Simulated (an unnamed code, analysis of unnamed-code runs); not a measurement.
## Al2ZnS4 (Fd-3m): Al_S, q = 0

Aim: the structure, spin and electronic states of Al_S in Al2ZnS4 (Fd-3m) with charge 0. The model is a cell of 56 host atoms with 1 S taken out and 1 Al put in.

Method: plane-wave PAW DFT, PBEsol; relaxation and single points of a defect supercell, in the unnamed code.

### 1. The structure

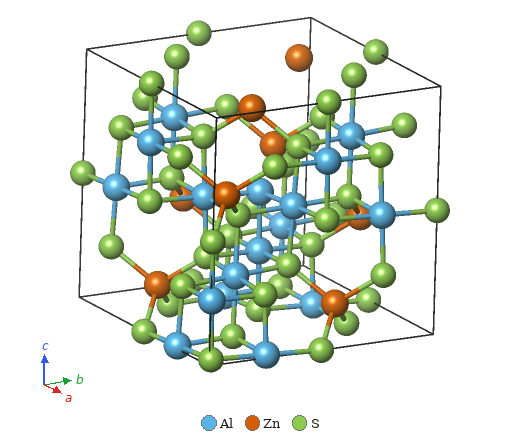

The cell as given, slightly off an axis (aluminium blue, zinc orange, sulfur green). Bonds to atoms that aren't drawn are left out. Some periodic images of atoms are drawn too.

The cell holds 56 atoms: 17 Al, 8 Zn and 31 S. Cell: a = 9.974 Å, b = 9.974 Å, c = 9.974 Å, α = 90.0°, β = 90.0°, γ = 90.0°. It derives from Al2ZnS4 (space group Fd-3m). Nearest the centre at fractional (0.384, 0.616, 0.616): Al26 at 0.00 Å, Zn18 at 2.32 Å, Al12 at 2.41 Å, Al1 at 2.41 Å, Al6 at 2.41 Å, S56 at 3.27 Å, S51 at 3.27 Å, S33 at 3.27 Å.

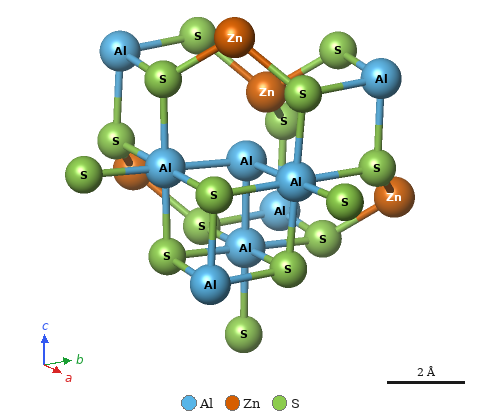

The atoms within 5 Å of the centre.

Known beforehand: the electronic dielectric constant, 6.54, and the static one, 11.03, from a response run on this crystal (DFPT, PBEsol) at that run's own cell.

The cell's shortest repeat is 10.0 Å.

Spin is on, and the cell's moment is fixed at 1 μB.

### 2. Geometry, PBEsol

Random displacements of about 0.05 Å break the site symmetry at the start, so that the relaxation can reach a distorted minimum if there is one. Forces are taken at the zone centre alone. The electron count is odd, so at least one spin is unpaired; this run locks the moment at 1 μB.

Input file q0_M1.relax_smeared/input.yaml:

```yaml
crystal:
  lattice:
    - [9.97351626, 0.0, 0.0]
    - [0.0, 9.97351626, 0.0]
    - [0.0, 0.0, 9.97351626]
  atoms:
    - { symbol: Al, position: [0.375, 0.375, 0.625] }
    - { symbol: Al, position: [0.375, 0.875, 0.125] }
    - { symbol: Al, position: [0.875, 0.375, 0.125] }
    - { symbol: Al, position: [0.875, 0.875, 0.625] }
    - { symbol: Al, position: [0.375, 0.125, 0.875] }
    - { symbol: Al, position: [0.375, 0.625, 0.375] }
    - { symbol: Al, position: [0.875, 0.125, 0.375] }
    - { symbol: Al, position: [0.875, 0.625, 0.875] }
    - { symbol: Al, position: [0.125, 0.125, 0.625] }
    - { symbol: Al, position: [0.125, 0.625, 0.125] }
    - { symbol: Al, position: [0.625, 0.125, 0.125] }
    - { symbol: Al, position: [0.625, 0.625, 0.625] }
    - { symbol: Al, position: [0.125, 0.375, 0.875] }
    - { symbol: Al, position: [0.125, 0.875, 0.375] }
    - { symbol: Al, position: [0.625, 0.375, 0.375] }
    - { symbol: Al, position: [0.625, 0.875, 0.875] }
    - { symbol: Zn, position: [0.25, 0.25, 0.25] }
    - { symbol: Zn, position: [0.25, 0.75, 0.75] }
    - { symbol: Zn, position: [0.75, 0.25, 0.75] }
    - { symbol: Zn, position: [0.75, 0.75, 0.25] }
    - { symbol: Zn, position: [0.0, 0.0, 0.0] }
    - { symbol: Zn, position: [0.0, 0.5, 0.5] }
    - { symbol: Zn, position: [0.5, 0.0, 0.5] }
    - { symbol: Zn, position: [0.5, 0.5, 0.0] }
    - { symbol: S, position: [0.38407402, 0.11592598, 0.11592598] }
    - { symbol: Al, position: [0.38407402, 0.61592598, 0.61592598] }
    - { symbol: S, position: [0.88407402, 0.11592598, 0.61592598] }
    - { symbol: S, position: [0.88407402, 0.61592598, 0.11592598] }
    - { symbol: S, position: [0.36592598, 0.36592598, 0.86592598] }
    - { symbol: S, position: [0.36592598, 0.86592598, 0.36592598] }
    - { symbol: S, position: [0.86592598, 0.36592598, 0.36592598] }
    - { symbol: S, position: [0.86592598, 0.86592598, 0.86592598] }
    - { symbol: S, position: [0.38407402, 0.38407402, 0.38407402] }
    - { symbol: S, position: [0.38407402, 0.88407402, 0.88407402] }
    - { symbol: S, position: [0.88407402, 0.38407402, 0.88407402] }
    - { symbol: S, position: [0.88407402, 0.88407402, 0.38407402] }
    - { symbol: S, position: [0.36592598, 0.13407402, 0.63407402] }
    - { symbol: S, position: [0.36592598, 0.63407402, 0.13407402] }
    - { symbol: S, position: [0.86592598, 0.13407402, 0.13407402] }
    - { symbol: S, position: [0.86592598, 0.63407402, 0.63407402] }
    - { symbol: S, position: [0.13407402, 0.36592598, 0.63407402] }
    - { symbol: S, position: [0.13407402, 0.86592598, 0.13407402] }
    - { symbol: S, position: [0.63407402, 0.36592598, 0.13407402] }
    - { symbol: S, position: [0.63407402, 0.86592598, 0.63407402] }
    - { symbol: S, position: [0.13407402, 0.13407402, 0.86592598] }
    - { symbol: S, position: [0.13407402, 0.63407402, 0.36592598] }
    - { symbol: S, position: [0.63407402, 0.13407402, 0.36592598] }
    - { symbol: S, position: [0.63407402, 0.63407402, 0.86592598] }
    - { symbol: S, position: [0.11592598, 0.38407402, 0.11592598] }
    - { symbol: S, position: [0.11592598, 0.88407402, 0.61592598] }
    - { symbol: S, position: [0.61592598, 0.38407402, 0.61592598] }
    - { symbol: S, position: [0.61592598, 0.88407402, 0.11592598] }
    - { symbol: S, position: [0.11592598, 0.11592598, 0.38407402] }
    - { symbol: S, position: [0.11592598, 0.61592598, 0.88407402] }
    - { symbol: S, position: [0.61592598, 0.11592598, 0.88407402] }
    - { symbol: S, position: [0.61592598, 0.61592598, 0.38407402] }
  host:
    repeats: [1, 1, 1]
    atoms:
      - { symbol: Al, position: [0.375, 0.375, 0.625] }
      - { symbol: Al, position: [0.375, 0.875, 0.125] }
      # ... 54 more atoms of the perfect host
basis:
  ecutwfc: 420
  xc_grid: 2
hamiltonian:
  xc: pbesol
  pseudopotentials: { kind: paw, paw: { folder: soft_1 }, xc_functional: pbe }
kpoints:
  mp_grid: { grid: [1, 1, 1] }
magnetization:
  spin_polarized: true
  initial_magnetization: 1
  spin_locking: { lock_magnetization: hard }
scf:
  occupations: { method: fermi_dirac, width: 0.01 }
  max_iter: 100
output:
  forces: true
  charged_corrections:
    epsilon: 6.54
    static_epsilon: 11.03
    defect_position: [0.384074, 0.615926, 0.615926]
relax:
  f_tol: 0.01
  max_steps: 80
  random_displacement: { amplitude: 0.05, seed: 662 }
checkpoint:
  write: "../q0_M1.relax_smeared.run"
  compress: false
  write_wavefunctions: true
  write_every: 100000
```

On the command line:

```sh
$ dft run input.yaml --threads 4 --pin off --max-ram 7536MiB --backend cpu --events-out ev --progress --plain --runs-dir out
```

Numbers of over 12 decimals in the logs are rounded to 6 here.

What it wrote:

```text
[... repeated set-up lines and file paths are left out, and long positions are rounded to six places ...]
Engine: dft, aarch64-unknown-linux-gnu
Pseudopotentials: kind: paw
Pseudopotential: Al, paw, valence charge 3, recommended cutoff 420 eV (normal), soft_1/Al.paw
Pseudopotential: Zn, paw, valence charge 12, recommended cutoff 420 eV (normal), soft_1/Zn.paw
Pseudopotential: S, paw, valence charge 6, recommended cutoff 420 eV (normal), soft_1/S.paw
Functional definition: PBEsol
  exchange = pbesol_x
  correlation = pbesol_c
Crystal: 56 atoms, lattice volume = 992.076 Å³
Basis set: ecut = 420 eV, 19381 PW (Γ), exchange–correlation on 144×144×144 points (8 copies of the dense FFT grid, shifted against one another)
Bands: 223, of which v1, the nominal top of the filled ones, is band 167 counted from 1 (166 counted from 0)
Symmetry: 1 space group operations
k-points: 1
Non-local potential: Al, projectors of the file, l = 0: 2, l = 1: 2, l = 2: 1
Non-local potential: Zn, projectors of the file, l = 0: 2, l = 1: 2, l = 2: 3, l = 3: 1
Non-local potential: S, projectors of the file, l = 0: 2, l = 1: 2, l = 2: 1
PAW form: soft (Blöchl's): semilocal exchange-correlation on the pseudo side does not see the compensation charge
PAW frozen core: Al, regenerated for the run's functional, and the local potential with it (the file was generated under x = pbe(κ = 0.804, μ = 0.219515), c = pbe(β = 0.066725))
PAW frozen core: Zn, regenerated for the run's functional, and the local potential with it (the file was generated under x = pbe(κ = 0.804, μ = 0.219515), c = pbe(β = 0.066725))
PAW frozen core: S, regenerated for the run's functional, and the local potential with it (the file was generated under x = pbe(κ = 0.804, μ = 0.219515), c = pbe(β = 0.066725))
PAW one-centre angular grid: Al, 110 points (default); XC on 64 Gauss nodes
PAW one-centre angular grid: Zn, 590 points (default); XC on 64 Gauss nodes
PAW one-centre angular grid: S, 110 points (default); XC on 64 Gauss nodes
Initial density: superposition of atomic densities (chi_scale 0.1, normalization cell, long waves kept (reshape's long-wave potential 0.24 eV rms))
Starting moments: Σ|m| = 1 μB on 56 of 56 sites
Initial wavefunctions: pseudopotential atomic-orbital guess
Functional: x = pbesol(κ = 0.804, μ = 0.123457), c = pbesol(β = 0.046)
SCF iter   1: F=—  HF=-62653.989368 eV  |F-HF|=—  |Δ(HF+E_count)|=         —  Δρ=2.50e-2 (↑2.46e-2 ↓2.50e-2)  dr2=2.46e1  dr2_m=3.78e-2  M=1.000 μB ∫|m|=1.009 μB  β_m=0.30  ethr=3.10e-3  ⟨swp⟩=11.0  Hψ=2748  notcnv=0  defer=24
preconditioner: auto → Resta (q_TF=auto, 2.274 Å⁻¹)  ε∞=4.9  [insulator: Δε(μ)=0.027 eV  Ē_g=10.936 eV  σ=0.010 eV  W_gap=0.59  n_scr=202 (ndim 8)  ℏωp=21.5 eV  f_vac=0.000  D(μ)=32.83/eV (n_scr^D=250)  ε∞_Penn≈4.9]
spin=Collinear: Resta preconditioning applied to the charge; magnetization (m = ρ↑ − ρ↓) channel mixes plain (no charge-response kernel on spin).
SCF iter   2: F=—  HF=-62649.793842 eV  |F-HF|=—  |Δ(HF+E_count)|=    4.20e0  Δρ=1.49e-2 (↑1.48e-2 ↓1.49e-2)  dr2=9.70e0  dr2_m=2.48e-2  M=1.000 μB ∫|m|=1.015 μB  β_m=0.50  ethr=3.10e-3  ⟨swp⟩=2.5  Hψ=798  notcnv=0  defer=100
SCF iter   3: F=—  HF=-62647.290107 eV  |F-HF|=—  |Δ(HF+E_count)|=    2.50e0  Δρ=6.90e-3 (↑6.90e-3 ↓5.85e-3)  dr2=1.83e0  dr2_m=4.68e-2  M=1.000 μB ∫|m|=1.825 μB  β_m=0.51  ethr=2.91e-3  ⟨swp⟩=3.5  Hψ=800  notcnv=0  defer=100
SCF iter   4: F=—  HF=-62647.190620 eV  |F-HF|=—  |Δ(HF+E_count)|=   9.95e-2  Δρ=3.82e-3 (↑3.82e-3 ↓2.62e-3)  dr2=6.46e-1  dr2_m=1.07e-2  M=1.000 μB ∫|m|=1.516 μB  β_m=0.50  ethr=5.51e-4  ⟨swp⟩=2.5  Hψ=694  notcnv=0  defer=100
SCF iter   5: F=—  HF=-62647.160387 eV  |F-HF|=—  |Δ(HF+E_count)|=   3.02e-2  Δρ=2.25e-3 (↑2.25e-3 ↓1.78e-3)  dr2=7.60e-2  dr2_m=1.44e-2  M=1.000 μB ∫|m|=1.963 μB  β_m=0.68  ethr=1.94e-4  ⟨swp⟩=2.5  Hψ=629  notcnv=0  defer=100
SCF iter   6: F=—  HF=-62647.217192 eV  |F-HF|=—  |Δ(HF+E_count)|=   5.68e-2  Δρ=9.89e-4 (↑7.94e-4 ↓9.89e-4)  dr2=1.51e-2  dr2_m=3.96e-3  M=1.000 μB ∫|m|=2.071 μB  β_m=0.68  ethr=2.28e-5  ⟨swp⟩=3.0  Hψ=723  notcnv=0  defer=100
SCF iter   7: F=—  HF=-62647.224778 eV  |F-HF|=—  |Δ(HF+E_count)|=   7.59e-3  Δρ=7.48e-4 (↑6.13e-4 ↓7.48e-4)  dr2=5.08e-3  dr2_m=3.03e-3  M=1.000 μB ∫|m|=2.061 μB  β_m=0.77  ethr=4.52e-6  ⟨swp⟩=2.5  Hψ=715  notcnv=0  defer=100
SCF iter   8: F=—  HF=-62647.234173 eV  |F-HF|=—  |Δ(HF+E_count)|=   9.40e-3  Δρ=6.17e-4 (↑6.17e-4 ↓5.71e-4)  dr2=4.12e-3  dr2_m=2.29e-3  M=1.000 μB ∫|m|=2.045 μB  β_m=0.89  ethr=1.53e-6  ⟨swp⟩=3.0  Hψ=794  notcnv=0  defer=100
SCF iter   9: F=—  HF=-62647.245279 eV  |F-HF|=—  |Δ(HF+E_count)|=   1.11e-2  Δρ=4.14e-4 (↑4.14e-4 ↓3.71e-4)  dr2=2.43e-3  dr2_m=1.21e-3  M=1.000 μB ∫|m|=2.047 μB  β_m=0.94  ethr=1.24e-6  ⟨swp⟩=3.0  Hψ=943  notcnv=0  defer=100
SCF iter  10: F=—  HF=-62647.255139 eV  |F-HF|=—  |Δ(HF+E_count)|=   9.86e-3  Δρ=3.37e-4 (↑1.35e-4 ↓3.37e-4)  dr2=5.17e-3  dr2_m=1.37e-4  M=1.000 μB ∫|m|=2.103 μB  β_m=0.95  ethr=7.31e-7  ⟨swp⟩=4.0  Hψ=978  notcnv=0  defer=100
SCF iter  11: F=—  HF=-62647.255151 eV  |F-HF|=—  |Δ(HF+E_count)|=   1.16e-5  Δρ=2.03e-4 (↑1.25e-4 ↓2.03e-4)  dr2=2.41e-3  dr2_m=6.37e-5  M=1.000 μB ∫|m|=2.104 μB  β_m=0.97  ethr=7.31e-7  ⟨swp⟩=2.0  Hψ=704  notcnv=0  defer=100
SCF iter  12: F=—  HF=-62647.255108 eV  |F-HF|=—  |Δ(HF+E_count)|=   4.32e-5  Δρ=1.23e-4 (↑1.23e-4 ↓9.83e-5)  dr2=9.59e-4  dr2_m=4.25e-6  M=1.000 μB ∫|m|=2.110 μB  β_m=0.99  ethr=7.23e-7  ⟨swp⟩=2.5  Hψ=629  notcnv=0  defer=100
SCF iter  13: F=—  HF=-62647.255043 eV  |F-HF|=—  |Δ(HF+E_count)|=   6.52e-5  Δρ=1.43e-4 (↑1.43e-4 ↓1.16e-4)  dr2=6.09e-4  dr2_m=1.44e-5  M=1.000 μB ∫|m|=2.111 μB  β_m=0.75  ethr=2.88e-7  ⟨swp⟩=2.0  Hψ=617  notcnv=0  defer=100
SCF iter  14: F=—  HF=-62647.254941 eV  |F-HF|=—  |Δ(HF+E_count)|=   1.02e-4  Δρ=4.43e-5 (↑4.43e-5 ↓2.10e-5)  dr2=3.25e-5  dr2_m=6.03e-6  M=1.000 μB ∫|m|=2.103 μB  β_m=0.88  ethr=1.83e-7  ⟨swp⟩=2.0  Hψ=617  notcnv=0  defer=100
SCF iter  15: F=—  HF=-62647.254997 eV  |F-HF|=—  |Δ(HF+E_count)|=   5.62e-5  Δρ=2.14e-5 (↑1.43e-5 ↓2.14e-5)  dr2=2.97e-5  dr2_m=4.30e-7  M=1.000 μB ∫|m|=2.095 μB  β_m=0.82  ethr=9.75e-9  ⟨swp⟩=3.0  Hψ=951  notcnv=0  defer=100
SCF iter  16: F=—  HF=-62647.254995 eV  |F-HF|=—  |Δ(HF+E_count)|=   2.27e-6  Δρ=1.10e-5 (↑9.26e-6 ↓1.10e-5)  dr2=4.18e-6  dr2_m=8.99e-8  M=1.000 μB ∫|m|=2.096 μB  β_m=0.72  ethr=8.92e-9  ⟨swp⟩=2.0  Hψ=617  notcnv=0  defer=100
SCF iter  17: F=-62647.254994 eV  HF=-62647.254994 eV  |F-HF|=4.57e-7  |Δ(HF+E_count)|=   5.62e-7  Δρ=3.81e-6 (↑3.75e-6 ↓3.81e-6)  dr2=3.39e-7  dr2_m=9.55e-9  M=1.000 μB ∫|m|=2.097 μB  ethr=7.51e-10  ⟨swp⟩=4.0  Hψ=1382  notcnv=0
[...]
relax step   7: F+E_penalty+E_count = -62649.03421025 eV  Δ(F+E_penalty+E_count) = -5.999e-2 eV  max|allowed force component| = 1.559e-1 eV/Å  Δτ_max = 0.1956 Å  (7 SCF iters, dr2 threshold 8.80e-6 eV, accepted)
relax step   8: F+E_penalty+E_count = -62649.08030681 eV  Δ(F+E_penalty+E_count) = -4.610e-2 eV  max|allowed force component| = 1.346e-1 eV/Å  Δτ_max = 0.1951 Å  (6 SCF iters, dr2 threshold 1.98e-5 eV, accepted)
relax step   9: F+E_penalty+E_count = -62649.09028661 eV  Δ(F+E_penalty+E_count) = -9.980e-3 eV  max|allowed force component| = 1.413e-1 eV/Å  Δτ_max = 0.1959 Å  (6 SCF iters, dr2 threshold 1.35e-5 eV, accepted)
relax step  10: F+E_penalty+E_count = -62649.07121673 eV  Δ(F+E_penalty+E_count) = +1.907e-2 eV  max|allowed force component| = 1.970e-1 eV/Å  Δτ_max = 0.0958 Å  (7 SCF iters, dr2 threshold 1.49e-5 eV, rejected (line search))
relax step  11: F+E_penalty+E_count = -62649.10096090 eV  Δ(F+E_penalty+E_count) = -1.067e-2 eV  max|allowed force component| = 4.208e-2 eV/Å  Δτ_max = 0.0462 Å  (9 SCF iters, accepted)
relax step  12: F+E_penalty+E_count = -62649.10089055 eV  Δ(F+E_penalty+E_count) = +7.035e-5 eV  max|allowed force component| = 4.087e-2 eV/Å  Δτ_max = 0.0207 Å  (8 SCF iters, dr2 threshold 1.57e-7 eV, rejected (line search))
relax step  13: F+E_penalty+E_count = -62649.10178843 eV  Δ(F+E_penalty+E_count) = -8.275e-4 eV  max|allowed force component| = 1.580e-2 eV/Å  Δτ_max = 0.0103 Å  (8 SCF iters, accepted)
SCF iter   1: F=—  HF=-62649.101383 eV  |F-HF|=—  |Δ(HF+E_count)|=         —  Δρ=7.94e-5 (↑6.94e-5 ↓7.94e-5)  dr2=2.05e-4  dr2_m=1.81e-6  M=1.000 μB ∫|m|=1.143 μB  β_m=0.30  ethr=6.00e-7  ⟨swp⟩=5.0  Hψ=1174  notcnv=0  defer=100
SCF iter   2: F=—  HF=-62649.101353 eV  |F-HF|=—  |Δ(HF+E_count)|=   3.04e-5  Δρ=5.64e-5 (↑4.98e-5 ↓5.64e-5)  dr2=9.36e-5  dr2_m=9.24e-7  M=1.000 μB ∫|m|=1.143 μB  β_m=0.63  ethr=6.16e-8  ⟨swp⟩=2.0  Hψ=650  notcnv=0  defer=100
SCF iter   3: F=—  HF=-62649.101930 eV  |F-HF|=—  |Δ(HF+E_count)|=   5.77e-4  Δρ=9.24e-6 (↑8.03e-6 ↓9.24e-6)  dr2=2.26e-6  dr2_m=6.04e-8  M=1.000 μB ∫|m|=1.143 μB  β_m=0.65  ethr=2.81e-8  ⟨swp⟩=2.0  Hψ=617  notcnv=0  defer=100
SCF iter   4: F=—  HF=-62649.101930 eV  |F-HF|=—  |Δ(HF+E_count)|=   3.41e-9  Δρ=5.93e-6 (↑5.93e-6 ↓5.61e-6)  dr2=8.13e-7  dr2_m=2.09e-8  M=1.000 μB ∫|m|=1.143 μB  β_m=0.61  ethr=6.80e-10  ⟨swp⟩=2.5  Hψ=670  notcnv=0  defer=100
iter 5 did not close the SCF: its close was put off for a magnetic moment that had not settled (scf_convergence_deferred on its scf_iter line)
SCF iter   5: F=-62649.101930 eV  HF=-62649.101930 eV  |F-HF|=4.87e-8  |Δ(HF+E_count)|=   1.56e-7  Δρ=1.97e-6 (↑1.74e-6 ↓1.97e-6)  dr2=9.21e-8  dr2_m=7.92e-9  M=1.000 μB ∫|m|=1.143 μB  β_m=0.64  ethr=3.00e-11  ⟨swp⟩=3.5  Hψ=1736  notcnv=0
iter 6 did not close the SCF: its close was put off for a magnetic moment that had not settled (scf_convergence_deferred on its scf_iter line)
SCF iter   6: F=-62649.101930 eV  HF=-62649.101930 eV  |F-HF|=3.10e-9  |Δ(HF+E_count)|=   5.25e-9  Δρ=6.91e-7 (↑6.09e-7 ↓6.91e-7)  dr2=1.12e-8  dr2_m=2.08e-9  M=1.000 μB ∫|m|=1.143 μB  β_m=0.82  ethr=2.77e-11  ⟨swp⟩=2.0  Hψ=1384  notcnv=0
SCF iter   7: F=-62649.101930 eV  HF=-62649.101930 eV  |F-HF|=1.31e-10  |Δ(HF+E_count)|=   8.67e-9  Δρ=2.13e-7 (↑1.76e-7 ↓2.13e-7)  dr2=1.03e-9  dr2_m=1.99e-10  M=1.000 μB ∫|m|=1.143 μB  ethr=3.36e-12  ⟨swp⟩=1.0  Hψ=1124  notcnv=0
SCF 14 converged in 7 iterations: F = -62649.101930 eV  dr2 = 1.03e-9
relax step  14: F+E_penalty+E_count = -62649.10193022 eV  Δ(F+E_penalty+E_count) = -1.418e-4 eV  max|allowed force component| = 3.699e-3 eV/Å  Δτ_max = 0.0062 Å  (7 SCF iters, accepted)
NSCF: frozen V_eff on 1 k-points
the band table was solved once a step of the walk had ended and its energy, with any forces and stress, was formed, with the checks that follow a solve (2262 applications of the Hamiltonian). They found nothing against the state; [...]
SCF converged after 7 iterations
Stability checked in part: among states of this total moment the steps that led to this state did not find it unstable. No probe was made; neither looks for a lower state of another moment (fixed_total_moment; see scf.lower_state_search)
Magnetization: 1.0000 μB (167.0000 up, 166.0000 down)
Absolute magnetization: 1.1462 μB (∫|ρ↑−ρ↓|, with the PAW one-centre terms)
Spin contamination: 0.0033 ħ² per cell (⟨S²⟩ above its minimum at these occupations)
Per-site moments (μB) at R_I (Å): [(-0.00115989, 0.949686), (-0.0014024, 0.964488), (-0.00125731, 0.988596), [... 53 left out ...]
Free energy (F): -62649.101930 eV
Harris-Foulkes:  -62649.101930 eV  (|F-HF|=1.31e-10)
Internal energy: -62649.101930 eV  (E = F + TS)
E sigma→0 (E₀):  -62649.101930 eV
Fermi energy:    8.289757 (↑ 8.366847, ↓ 8.073527) eV
--- Per-component energies (eV) ---
  E_band       = 308.833850
  E_kinetic    = 4923.360873
  E_local      = -22361.908849  (includes V_loc(G=0)·N_el)
  E_nonlocal   = 7795.976597
  E_hartree    = 8589.479222
  E_xc         = -4021.552113
  E_vxc        = -3517.190926  (∫ρ·V_xc dr)
  E_paw        = -41000.346442  (= ΣΔE_a)
  E_vpaw       = -3710.360684  (= ΣTr[D̂ρ^β])
  E_aug_tail   = -0.002004  (compensation charges beyond the density's cutoff)
  E_ewald      = -16582.733856
  E_core_change = 8.624641  (= ΣΔE_core)
  E_smearing   = -0.000000  (= −TS)
  E_closure    = -0.000000  (closes the sum)
  Σ components = -62649.101930   (vs F -62649.101930, Δ=0.00e0)
--- Forces (eV/Å), atoms counted from 1 ---
  atom   1  Al    -0.00010486    -0.00010067     0.00019157
  atom   2  Al    -0.00028590    -0.00044091     0.00053944
  [... 3 atoms left out ...]
  atom   6  Al    -0.00035188    -0.00055664    -0.00276982
  [... 5 atoms left out ...]
  atom  12  Al     0.00274859    -0.00117775     0.00029670
  [... 5 atoms left out ...]
  atom  18  Zn     0.00193009     0.00063326    -0.00188866
  [... 7 atoms left out ...]
  atom  26  Al    -0.00361472     0.00144245     0.00369869
  [... 6 atoms left out ...]
  atom  33  S     -0.00019358     0.00108915     0.00027603
  [... 10 atoms left out ...]
  atom  44  S     -0.00035969     0.00019710    -0.00041639
  [... 3 atoms left out ...]
  atom  48  S      0.00041646    -0.00115083    -0.00012254
  [... 2 atoms left out ...]
  atom  51  S     -0.00064332     0.00005481    -0.00052260
  [... 4 atoms left out ...]
  atom  56  S     -0.00089888    -0.00016590     0.00032130
  max |Σ_I F_I| component: 4.31e-6 eV/Å
--- Band table (eV) ---
  k-point 0 ↑: bands = ["-7.7199", "-6.9818", "-6.9813", "-6.9248", [... 215 left out ...] "13.4354", "13.4565", "13.4889", "13.5135"]
  k-point 0 ↓: bands = ["-7.7092", "-6.9755", "-6.9720", "-6.9177", [... 215 left out ...] "13.4603", "13.4714", "13.5061", "13.5482"]
--- Relaxed structure (14 steps of the walk, 12 accepted, 0 SCFs on fresh bases) ---
  F+E_penalty+E_count = -62649.10193022 eV   max|allowed force component| = 3.699e-3 eV/Å
  atoms:
    - { symbol: Al, position: [0.373048, 0.350013, 0.627131] }
    - { symbol: Al, position: [0.375443, 0.875706, 0.136586] }
    [... 3 atoms left out ...]
    - { symbol: Al, position: [0.383100, 0.599559, 0.361753] }
    [... 5 atoms left out ...]
    - { symbol: Al, position: [0.638417, 0.599671, 0.617078] }
    [... 5 atoms left out ...]
    - { symbol: Zn, position: [0.246046, 0.761962, 0.754119] }
    [... 7 atoms left out ...]
    - { symbol: Al, position: [0.415294, 0.728998, 0.584715] }
    [... 6 atoms left out ...]
    - { symbol: S, position: [0.385655, 0.368908, 0.390848] }
    [... 10 atoms left out ...]
    - { symbol: S, position: [0.616023, 0.871214, 0.636058] }
    [... 3 atoms left out ...]
    - { symbol: S, position: [0.630864, 0.632739, 0.863067] }
    [... 2 atoms left out ...]
    - { symbol: S, position: [0.609324, 0.369005, 0.614549] }
    [... 4 atoms left out ...]
    - { symbol: S, position: [0.628013, 0.605347, 0.372199] }
```

Run time: 2.6 min. Hardware: 4 threads of Arm Neoverse V1, shared host; peak memory 1.6 GiB; 10 min of CPU time.

[end of part 1 of 2]

[Logs are printed without paths, hosts, clocks, repeated set-up lines and the standing remarks that a program may print on its own settings, such as how far it seeks lower states.]

[Hosts, paths, dates, database ids (printed as entryN), source tags and the programs' standing remarks are cut or masked in the printed files.]

[A defect's name tells the site on which it was built; relaxed atoms can leave that site.]

[For some hosts the program warned that the k-mesh of the response run may be too coarse for force constants and the static dielectric constant; such warnings are not shown here.]
